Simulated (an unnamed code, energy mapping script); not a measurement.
**EuNiGe3: J from the energies of magnetic orders**

Wanted: the magnetic order of EuNiGe3, its couplings and an estimate of its ordering temperature, by PBE+U (6 eV).

Main program and level: unnamed code; PBE with U = 6 eV on Eu f, ortho-atomic projectors; plane waves, U on orthogonalised atomic orbitals unless named otherwise, collinear spin, no spin–orbit coupling.

## Step 1: The starting structure

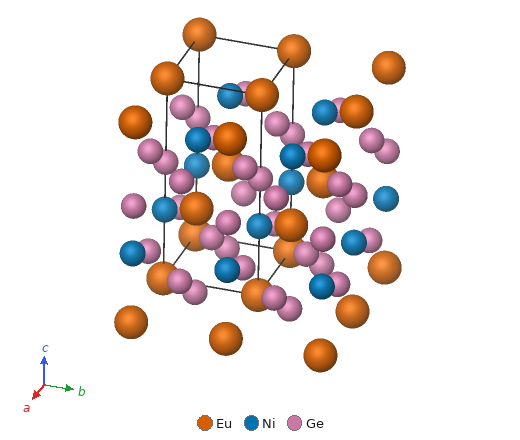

The starting structure, seen slightly off an axis (europium orange, nickel blue, germanium pink). 2×2×1 cells are drawn. This picture shows the conventional cell, with its axes. Some periodic images of atoms are drawn too.

Structure file:

```cif
data_structure
_symmetry_space_group_name_H-M 'P 1'
_symmetry_Int_Tables_number 1
_cell_length_a 5.7840
_cell_length_b 5.7840
_cell_length_c 5.7840
_cell_angle_alpha 136.021
_cell_angle_beta 136.021
_cell_angle_gamma 63.949
_cell_volume 92.06
loop_
_atom_site_label
_atom_site_type_symbol
_atom_site_fract_x
_atom_site_fract_y
_atom_site_fract_z
_atom_site_occupancy
Eu1 Eu 0.00163 0.00163 0.00000 1
Ni2 Ni 0.34594 0.34594 0.00000 1
Ge3 Ge 0.24737 0.74737 0.50000 1
Ge4 Ge 0.74737 0.24737 0.50000 1
Ge5 Ge 0.58318 0.58318 0.00000 1
```

The cell comes from a database of computed structures, and need not be the one that the compound takes in experiment.

The U corrects the self-interaction that lets semilocal functionals spread d and f electrons too far. Its value here is typed, not computed.

## Step 2: Run 1 (parallel; cell A, 10 atoms)

Each cell gets its own parallel run on the same mesh, so that most of the mesh error cancels in the differences.

The input, input.yaml:

```yaml
crystal:
  lattice:
    - [4.33152316, 0.0, 0.0]
    - [2.16576158, -2.16576158, -4.90647987]
    - [2.16576158, 6.49728474, -4.90647987]
  atoms:
    - { symbol: Eu, position: [0.00163299, 0.997550515, 0.999183505], spin: 7.0 }
    - { symbol: Eu, position: [0.00163299, 0.497550515, 0.499183505], spin: 7.0 }
    - { symbol: Ni, position: [0.34593768, 0.48109348, 0.82703116] }
    - { symbol: Ni, position: [0.34593768, 0.98109348, 0.32703116] }
    - { symbol: Ge, position: [0.74737291, 0.628940635, 0.876313545] }
    - { symbol: Ge, position: [0.74737291, 0.128940635, 0.376313545] }
    - { symbol: Ge, position: [0.24737291, 0.378940635, 0.126313545] }
    - { symbol: Ge, position: [0.24737291, 0.878940635, 0.626313545] }
    - { symbol: Ge, position: [0.58318451, 0.125223235, 0.708407745] }
    - { symbol: Ge, position: [0.58318451, 0.625223235, 0.208407745] }
magnetization:
  spin_polarized: true
kpoints:
  mp_grid: { grid: [11, 11, 11] }
hamiltonian:
  xc: pbe
  hubbard:
    sites:
      - { species: Eu, l: f, u_eff: 6.0 }
      - { site: 0, l: f, u_eff: 6.0, starting_ns: [{ spin: up, occupation_matrix: eu1_major }, { spin: down, occupation_matrix: eu1_minor }] }
      - { site: 1, l: f, u_eff: 6.0, starting_ns: [{ spin: up, occupation_matrix: eu1_major }, { spin: down, occupation_matrix: eu1_minor }] }
    projectors: ortho-atomic
    occupation_matrices:
      eu1_major:
        matrix:
          - [0.991, 0.0, 0.0, 0.0, 0.0, 0.0, 0.0]
          - [0.0, 0.989, 0.0, 0.0, 0.0, -0.004, 0.0]
          - [0.0, 0.0, 0.989, 0.0, 0.0, 0.0, 0.004]
          - [0.0, 0.0, 0.0, 0.99, 0.0, 0.0, 0.0]
          - [0.0, 0.0, 0.0, 0.0, 0.986, 0.0, 0.0]
          - [0.0, -0.004, 0.0, 0.0, 0.0, 0.989, 0.0]
          - [0.0, 0.0, 0.004, 0.0, 0.0, 0.0, 0.989]
      eu1_minor:
        matrix:
          - [0.002, 0.0, 0.0, 0.0, 0.0, 0.0, 0.0]
          - [0.0, 0.002, 0.0, 0.0, 0.0, 0.0, 0.0]
          - [0.0, 0.0, 0.002, 0.0, 0.0, 0.0, 0.0]
          - [0.0, 0.0, 0.0, 0.003, 0.0, 0.0, 0.0]
          - [0.0, 0.0, 0.0, 0.0, 0.002, 0.0, 0.0]
          - [0.0, 0.0, 0.0, 0.0, 0.0, 0.002, 0.0]
          - [0.0, 0.0, 0.0, 0.0, 0.0, 0.0, 0.002]
scf:
  occupations: { method: fermi_dirac, width: 0.1 }
output:
  eigenvalues: true
```

Command:

```sh
$ dft run input.yaml --threads 8 --pin off --max-ram 61440MiB --backend cuda --events-out ev --progress --plain --runs-dir out --max-vram 78GiB
```

Numbers of over 12 decimals in the logs are rounded to 6 here.

The program printed:

```text
Engine: dft, aarch64-unknown-linux-gnu
Pseudopotentials: kind: paw
Pseudopotential: Eu, paw, valence charge 17, recommended cutoff 420 eV (normal), Eu.paw
Pseudopotential: Ni, paw, valence charge 18, recommended cutoff 420 eV (normal), Ni.paw
Pseudopotential: Ge, paw, valence charge 14, recommended cutoff 420 eV (normal), Ge.paw
Functional definition: PBE
  parameter kappa = 0.804
  parameter beta = 0.066725
  exchange = pbe_x(kappa = kappa, mu = beta*pi^2/3)
  correlation = pbe_c(beta = beta)
[...]
Crystal: 10 atoms, lattice volume = 184.112 Å³
Basis set: ecut = 420 eV, 3569 PW (Γ)
Bands: 101, of which v1, the nominal top of the filled ones, is band 77 counted from 1 (76 counted from 0)
Symmetry: 4 space group operations
Space group: I4mm (ITA 107), of the structure as read, at distance tolerance 5.7e-5 Å
Magnetic group: BNS 107.227 (UNI 887), of the structure as read, at distance tolerance 5.7e-5 Å
k-points: 366 of 1331 (time reversal used)
Non-local potential: Eu, projectors of the file, l = 0: 3, l = 1: 2, l = 2: 2, l = 3: 3
Non-local potential: Ni, projectors of the file, l = 0: 3, l = 1: 2, l = 2: 3, l = 3: 1
Non-local potential: Ge, projectors of the file, l = 0: 2, l = 1: 2, l = 2: 3, l = 3: 1
PAW form: soft (Blöchl's): semilocal exchange-correlation on the pseudo side does not see the compensation charge
PAW one-centre angular grid: Eu, 590 points (default); XC on 64 Gauss nodes
PAW one-centre angular grid: Ni, 590 points (default); XC on 64 Gauss nodes
PAW one-centre angular grid: Ge, 590 points (default); XC on 64 Gauss nodes
Initial density: superposition of atomic densities (chi_scale 0.1, normalization cell)
Starting moments: Σ|m| = 14 μB on 2 of 10 sites
Initial wavefunctions: pseudopotential atomic-orbital guess
[...]
Functional: x = pbe(κ = 0.804, μ = 0.219515), c = pbe(β = 0.066725)
SCF iter   1: F=—  HF=-54985.597026 eV  |F-HF|=—  |Δ(HF+E_count)|=         —  Δρ=2.18e-1 (↑2.18e-1 ↓1.70e-1)  dr2=2.52e1  dr2_m=5.88e1  M=14.431 μB ∫|m|=14.807 μB  β_m=1.00  ethr=3.10e-3  ⟨swp⟩=5.8  Hψ=249200  notcnv=0  defer=110
preconditioner: auto → Kerker (q_TF=auto, 2.648 Å⁻¹)  [metal: Δε(μ)=0.003 eV  Ē_g=18.154 eV  σ=0.100 eV  W_gap=0.01  n_scr=60 (ndim 8)  ℏωp=31.7 eV  f_vac=0.000  D(μ)=2.94/eV (n_scr^D=18)]
spin=Collinear: Kerker preconditioning applied to the charge; magnetization (m = ρ↑ − ρ↓) channel mixes plain (no charge-response kernel on spin).
SCF iter   2: F=—  HF=-54970.563801 eV  |F-HF|=—  |Δ(HF+E_count)|=    1.50e1  Δρ=4.67e-2 (↑4.67e-2 ↓3.00e-2)  dr2=3.90e0  dr2_m=1.12e0  M=14.068 μB ∫|m|=14.579 μB  β_m=1.00  ethr=3.10e-3  ⟨swp⟩=3.1  Hψ=183394  notcnv=0  defer=7234
[...]
SCF iter  12: F=—  HF=-54986.722554 eV  |F-HF|=—  |Δ(HF+E_count)|=   1.50e-2  Δρ=1.36e-4 (↑1.23e-4 ↓1.36e-4)  dr2=5.37e-5  dr2_m=1.01e-5  M=13.911 μB ∫|m|=14.333 μB  β_m=0.30  ethr=4.35e-7  ⟨swp⟩=2.0  Hψ=123591  notcnv=0  defer=6921
Mixer restart at iter 12: flushing history
spin-set hold released at iteration 12 (settled: charge residual and site-moment steps within their bounds): the magnetisation degrees of freedom join the quasi-Newton model from the next iteration; the mixer history was flushed
SCF iter  13: F=—  HF=-54986.729388 eV  |F-HF|=—  |Δ(HF+E_count)|=   6.83e-3  Δρ=1.33e-4 (↑6.36e-5 ↓1.33e-4)  dr2=2.13e-5  dr2_m=1.19e-5  M=13.911 μB ∫|m|=14.333 μB  β_m=0.65  ethr=3.49e-8  ⟨swp⟩=2.4  Hψ=122536  notcnv=0  defer=6921
SCF iter  14: F=—  HF=-54986.736597 eV  |F-HF|=—  |Δ(HF+E_count)|=   7.21e-3  Δρ=7.60e-4 (↑7.60e-4 ↓6.50e-4)  dr2=2.43e-3  dr2_m=7.38e-5  M=13.909 μB ∫|m|=14.332 μB  β_m=0.46  ethr=1.38e-8  ⟨swp⟩=3.0  Hψ=175735  notcnv=0  defer=6921
SCF iter  15: F=—  HF=-54986.736349 eV  |F-HF|=—  |Δ(HF+E_count)|=   2.48e-4  Δρ=2.16e-4 (↑2.16e-4 ↓1.71e-4)  dr2=1.09e-4  dr2_m=3.00e-5  M=13.910 μB ∫|m|=14.331 μB  β_m=0.46  ethr=1.38e-8  ⟨swp⟩=3.0  Hψ=141953  notcnv=0  defer=6921
SCF iter  16: F=—  HF=-54986.736338 eV  |F-HF|=—  |Δ(HF+E_count)|=   1.09e-5  Δρ=7.25e-5 (↑7.25e-5 ↓6.25e-5)  dr2=5.99e-7  dr2_m=7.59e-6  M=13.910 μB ∫|m|=14.332 μB  β_m=0.66  ethr=1.38e-8  ⟨swp⟩=2.0  Hψ=122417  notcnv=0  defer=6921
[...]
SCF 1 converged in 19 iterations: F = -54986.736346 eV  dr2 = 1.42e-8
[...]
SCF converged after 19 iterations
[...]
electrons in the specified blocks: 13.8760 specified, 13.8704 found
  site 1 (l=f) ↓: largest change of an orbital's occupation 0.0009; electrons 0.0150 specified, 0.0130 found; spectral distance 0.0013
  site 0 (l=f) ↓: largest change of an orbital's occupation 0.0009; electrons 0.0150 specified, 0.0130 found; spectral distance 0.0013
  site 0 (l=f) ↑: largest change of an orbital's occupation 0.0006; electrons 6.9230 specified, 6.9222 found; spectral distance 0.0010
  site 1 (l=f) ↑: largest change of an orbital's occupation 0.0006; electrons 6.9230 specified, 6.9222 found; spectral distance 0.0010
--- Band table (eV; the first three rows and the last of 732) ---
  k-point 0 ↑: bands = ["-90.1328", "-90.1328", "-50.5595", "-50.5594", "-50.5593", "-50.5593", "-50.5022", "-50.5022", "-26.9628", "-26.9595", "-11.3274", "-11.3217", "-11.3076", "-11.3042", "-11.3032", "-11.3030", "-11.3029", "-11.2881", "-11.2717", "-11.2661", "-11.2526", "-11.2218", "-11.2196", "-11.2156", "-11.2105", "-11.1977", "-11.1972", "-11.1914", "-11.1878", "-11.1875", "-11.1872", "-11.1718", "-11.1611",  [...]
  k-point 1 ↑: bands = ["-90.1328", "-90.1328", "-50.5595", "-50.5594", "-50.5593", "-50.5593", "-50.5022", "-50.5022", "-26.9627", "-26.9595", "-11.3274", "-11.3212", "-11.3101", "-11.3043", "-11.3029", "-11.3028", "-11.3003", "-11.2882", "-11.2720", "-11.2703", "-11.2483", "-11.2215", "-11.2194", "-11.2153", "-11.2108", "-11.1987", "-11.1973", "-11.1921", "-11.1883", "-11.1873", "-11.1866", "-11.1720", "-11.1610",  [...]
  k-point 2 ↑: bands = ["-90.1328", "-90.1328", "-50.5595", "-50.5594", "-50.5593", "-50.5593", "-50.5022", "-50.5022", "-26.9625", "-26.9597", "-11.3273", "-11.3196", "-11.3139", "-11.3045", "-11.3028", "-11.3016", "-11.2963", "-11.2886", "-11.2777", "-11.2730", "-11.2405", "-11.2206", "-11.2185", "-11.2145", "-11.2117", "-11.2010", "-11.1979", "-11.1941", "-11.1896", "-11.1876", "-11.1846", "-11.1725", "-11.1607",  [...]
  k-point 365 ↓: bands = ["-90.1617", "-90.1617", "-50.5832", "-50.5832", "-50.5832", "-50.5831", "-50.5403", "-50.5403", "-23.8450", "-23.8406", "-11.3169", "-11.3167", "-11.3135", "-11.3089", "-11.3051", "-11.3034", "-11.2923", "-11.2833", "-11.2732", "-11.2633", "-11.2629", "-11.2521", "-11.2435", "-11.2178", "-11.2146", "-11.2015", "-11.1925", "-11.1891", "-11.1881", "-11.1813", "-11.1804", "-11.1752", "-11.1751" [...]
Occupation matrices written to <dir>
```

Wall time 27 s (1 × NVIDIA GB200 with 8 threads of Arm Neoverse V2, shared host); peak memory 3.7 GiB.

Reading the cycles: dr2 is the Hartree energy of the density residual (eV), the measure of convergence; HF is the Harris–Foulkes estimate of the energy, which meets the free energy F at convergence.

Spin moment in the sphere by atom:

```
atom  spin moment in the sphere (μB)
 Eu1                            6.89
 Eu2                            6.89
 Ni3                           -0.03
 Ni4                           -0.03
 Ge5                           -0.01
 Ge6                           -0.01
 Ge7                           -0.01
 Ge8                           -0.01
 Ge9                           -0.01
Ge10                           -0.01
```

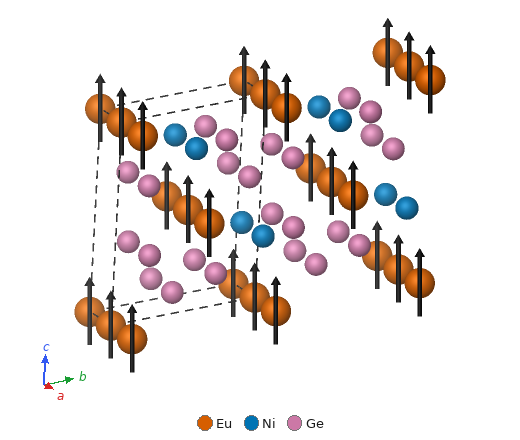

Spin moment in the sphere as arrows, the longest 6.89 μB. Up and down stand for the sign. Arrows give size and sign along the axis of quantisation, drawn up and down the page. 2×2×1 cells are drawn. Some periodic images of atoms are drawn too.

The run ends ferromagnetic.

## Step 3: Compensated +− start in cell A (10 atoms)

This order reverses 2 of the 4 neighbours at 4.33 Å, 4 of the 8 neighbours at 5.78 Å and 4 of the 4 neighbours at 6.13 Å, counted for an average magnetic atom.

Changes to input.yaml since step 2:

```diff
@@ -7,3 +7,3 @@
     - { symbol: Eu, position: [0.00163299, 0.997550515, 0.999183505], spin: 7.0 }
-    - { symbol: Eu, position: [0.00163299, 0.497550515, 0.499183505], spin: 7.0 }
+    - { symbol: Eu, position: [0.00163299, 0.497550515, 0.499183505], spin: -7.0 }
     - { symbol: Ni, position: [0.34593768, 0.48109348, 0.82703116] }
@@ -26,3 +26,3 @@
       - { site: 0, l: f, u_eff: 6.0, starting_ns: [{ spin: up, occupation_matrix: eu1_major }, { spin: down, occupation_matrix: eu1_minor }] }
-      - { site: 1, l: f, u_eff: 6.0, starting_ns: [{ spin: up, occupation_matrix: eu1_major }, { spin: down, occupation_matrix: eu1_minor }] }
+      - { site: 1, l: f, u_eff: 6.0, starting_ns: [{ spin: up, occupation_matrix: eu1_minor }, { spin: down, occupation_matrix: eu1_major }] }
     projectors: ortho-atomic
```

The program printed:

```text
[...]
Crystal: 10 atoms, lattice volume = 184.112 Å³
Basis set: ecut = 420 eV, 3569 PW (Γ)
Bands: 101, of which v1, the nominal top of the filled ones, is band 77 counted from 1 (76 counted from 0)
Symmetry: 2 space group operations
[...]
k-points: 366 of 1331 (time reversal used)
[...]
Starting moments: Σ|m| = 14 μB on 2 of 10 sites
Starting magnetic order: antiferromagnet; a translation exchanges its spin sublattices: spin-degenerate at every k-point
[...]
the translation (0, 0.5, 0.5) carries every atom to within crystal.symmetry.tolerance of an atom of its element with the starting moment reversed, but both spin channels are solved: the dense algebra is the device's
SCF iter   1: F=—  HF=-54985.664495 eV  |F-HF|=—  |Δ(HF+E_count)|=         —  Δρ=1.95e-1 (↑1.95e-1 ↓1.95e-1)  dr2=2.52e1  dr2_m=5.88e1  M=-0.000 μB ∫|m|=14.813 μB  β_m=1.00  ethr=3.10e-3  ⟨swp⟩=5.6  Hψ=250918  notcnv=0  defer=1762
[...]
SCF iter   2: F=—  HF=-54970.554461 eV  |F-HF|=—  |Δ(HF+E_count)|=    1.51e1  Δρ=3.89e-2 (↑3.89e-2 ↓3.89e-2)  dr2=3.83e0  dr2_m=1.12e0  M=0.000 μB ∫|m|=14.537 μB  β_m=1.00  ethr=3.10e-3  ⟨swp⟩=3.0  Hψ=208096  notcnv=0  defer=8680
[...]
SCF iter   9: F=—  HF=-54986.619041 eV  |F-HF|=—  |Δ(HF+E_count)|=   1.36e-1  Δρ=1.56e-3 (↑1.56e-3 ↓1.56e-3)  dr2=1.33e-2  dr2_m=1.28e-4  M=-0.000 μB ∫|m|=14.286 μB  β_m=0.30  ethr=7.04e-6  ⟨swp⟩=2.0  Hψ=93876  notcnv=0  defer=8638
[...]
spin-set hold released at iteration 9 (site moments contracting): the magnetisation degrees of freedom join the quasi-Newton model from the next iteration; the mixer history was flushed
SCF iter  10: F=—  HF=-54986.678650 eV  |F-HF|=—  |Δ(HF+E_count)|=   5.96e-2  Δρ=5.03e-4 (↑5.03e-4 ↓5.03e-4)  dr2=5.53e-4  dr2_m=2.04e-4  M=-0.000 μB ∫|m|=14.288 μB  β_m=0.58  ethr=7.04e-6  ⟨swp⟩=2.0  Hψ=117943  notcnv=0  defer=8638
[...]
SCF iter  12: F=—  HF=-54986.736459 eV  |F-HF|=—  |Δ(HF+E_count)|=   2.64e-2  Δρ=2.33e-4 (↑2.33e-4 ↓2.33e-4)  dr2=6.91e-5  dr2_m=7.72e-5  M=-0.000 μB ∫|m|=14.288 μB  β_m=0.76  ethr=3.59e-7  ⟨swp⟩=3.0  Hψ=175381  notcnv=0  defer=8690
[...]
SCF 1 converged in 19 iterations: F = -54986.737102 eV  dr2 = 2.69e-8
[...]
SCF converged after 19 iterations
[...]
electrons in the specified blocks: 13.8760 specified, 13.8708 found
[...]
--- Band table (eV; the first three rows and the last of 732) ---
[...]
Occupation matrices written to <dir>
```

Wall time 26 s (1 × NVIDIA GB200 with 8 threads); peak memory 3.7 GiB; 2.8 min of CPU time.

Spin moment in the sphere by atom:

```
atom  spin moment in the sphere (μB)
 Eu1                            6.89
 Eu2                           -6.89
 Ni3                            0.00
 Ni4                            0.00
 Ge5                            0.00
 Ge6                            0.00
 Ge7                            0.00
 Ge8                            0.00
 Ge9                            0.00
Ge10                            0.00
```

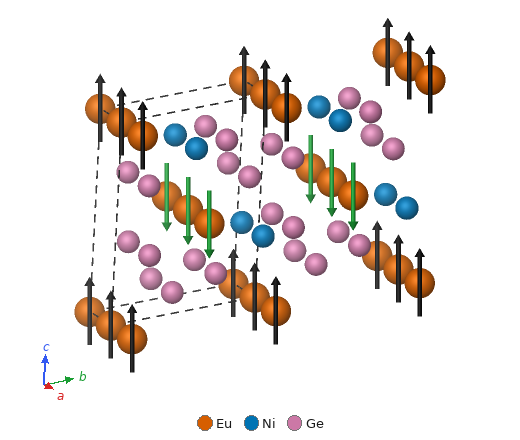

Spin moment in the sphere as arrows, the longest 6.89 μB. Up and down stand for the sign. Arrows give size and sign along the axis of quantisation, drawn up and down the page. The two directions have two colours. 2×2×1 cells are drawn. Some periodic images of atoms are drawn too.

The run ends antiferromagnetic, 0.42 meV a magnetic atom below the parallel order of its cell (energies taken at zero occupation width, not the printed F).

## Step 4: Order 3: parallel, cell B of 10 atoms

The parallel order again, as the reference for this cell.

This run holds the same structure in another cell (b 5.784 → 4.332 Å, c 8.425 → 9.813 Å, α 72.5 → 90.0°, β 75.1 → 90.0°, γ 68.0 → 90.0°).

The input, input.yaml:

```yaml
crystal:
  lattice:
    - [0.0, -4.33152316, 0.0]
    - [-4.33152316, 0.0, 0.0]
    - [0.0, 0.0, -9.81295974]
  atoms:
    - { symbol: Eu, position: [0.5, 0.5, 0.49836701], spin: 7.0 }
    - { symbol: Eu, position: [0.0, 0.0, 0.99836701], spin: 7.0 }
    - { symbol: Ni, position: [0.5, 0.5, 0.15406232] }
    - { symbol: Ni, position: [0.0, 0.0, 0.65406232] }
    - { symbol: Ge, position: [0.5, 0.0, 0.25262709] }
    - { symbol: Ge, position: [0.0, 0.5, 0.75262709] }
    - { symbol: Ge, position: [0.0, 0.5, 0.25262709] }
    - { symbol: Ge, position: [0.5, 0.0, 0.75262709] }
    - { symbol: Ge, position: [0.5, 0.5, 0.91681549] }
    - { symbol: Ge, position: [0.0, 0.0, 0.41681549] }
magnetization:
  spin_polarized: true
kpoints:
  mp_grid: { grid: [10, 10, 5] }
hamiltonian:
  xc: pbe
  hubbard:
    sites:
      - { species: Eu, l: f, u_eff: 6.0 }
      - { site: 0, l: f, u_eff: 6.0, starting_ns: [{ spin: up, occupation_matrix: eu1_major }, { spin: down, occupation_matrix: eu1_minor }] }
      - { site: 1, l: f, u_eff: 6.0, starting_ns: [{ spin: up, occupation_matrix: eu1_major }, { spin: down, occupation_matrix: eu1_minor }] }
    projectors: ortho-atomic
    occupation_matrices:
      eu1_major:
        matrix:
          - [0.991, 0.0, 0.0, 0.0, 0.0, 0.0, 0.0]
          - [0.0, 0.989, 0.0, 0.0, 0.0, -0.004, 0.0]
          - [0.0, 0.0, 0.989, 0.0, 0.0, 0.0, 0.004]
          - [0.0, 0.0, 0.0, 0.99, 0.0, 0.0, 0.0]
          - [0.0, 0.0, 0.0, 0.0, 0.986, 0.0, 0.0]
          - [0.0, -0.004, 0.0, 0.0, 0.0, 0.989, 0.0]
          - [0.0, 0.0, 0.004, 0.0, 0.0, 0.0, 0.989]
      eu1_minor:
        matrix:
          - [0.002, 0.0, 0.0, 0.0, 0.0, 0.0, 0.0]
          - [0.0, 0.002, 0.0, 0.0, 0.0, 0.0, 0.0]
          - [0.0, 0.0, 0.002, 0.0, 0.0, 0.0, 0.0]
          - [0.0, 0.0, 0.0, 0.003, 0.0, 0.0, 0.0]
          - [0.0, 0.0, 0.0, 0.0, 0.002, 0.0, 0.0]
          - [0.0, 0.0, 0.0, 0.0, 0.0, 0.002, 0.0]
          - [0.0, 0.0, 0.0, 0.0, 0.0, 0.0, 0.002]
scf:
  occupations: { method: fermi_dirac, width: 0.1 }
output:
  eigenvalues: true
```

The program printed:

```text
[...]
Crystal: 10 atoms, lattice volume = 184.112 Å³
Basis set: ecut = 420 eV, 3569 PW (Γ)
Bands: 101, of which v1, the nominal top of the filled ones, is band 77 counted from 1 (76 counted from 0)
Symmetry: 16 space group operations
[...]
k-points: 63 of 500 (time reversal used)
[...]
Starting moments: Σ|m| = 14 μB on 2 of 10 sites
[...]
SCF iter  16: F=—  HF=-54986.735082 eV  |F-HF|=—  |Δ(HF+E_count)|=   1.14e-5  Δρ=7.70e-5 (↑7.70e-5 ↓6.47e-5)  dr2=7.13e-7  dr2_m=8.38e-6  M=13.908 μB ∫|m|=14.334 μB  β_m=0.67  ethr=1.25e-8  ⟨swp⟩=2.0  Hψ=22180  notcnv=0  defer=1006
[...]
SCF 1 converged in 19 iterations: F = -54986.735090 eV  dr2 = 1.50e-8
[...]
SCF converged after 19 iterations
[...]
electrons in the specified blocks: 13.8760 specified, 13.8703 found
[...]
--- Band table (eV; the first three rows and the last of 126) ---
[...]
Occupation matrices written to <dir>
```

Elapsed: 2.8 s, on 1 × NVIDIA GB200 with 8 threads; peak memory 1.6 GiB.

The run ends ferromagnetic. For each magnetic atom its energy differs from the parallel run of the first cell by 1.19 meV, an error that one common reference would have brought in.

(Part 1 of 3 ends here.)

[Logs and program files are shortened in this print: banners, set-up blocks, solver, clock and traceback lines can be left out without a mark of their own.]

[Logs are printed without paths, hosts, clocks, repeated set-up lines and the standing remarks that a program may print on its own settings, such as how far it seeks lower states.]

[Hosts, paths, dates, database ids (printed as entryN), source tags and the programs' standing remarks are cut or masked in the printed files.]

[Where a cell is said to come from a database of computed structures, the database is the Materials Project.]
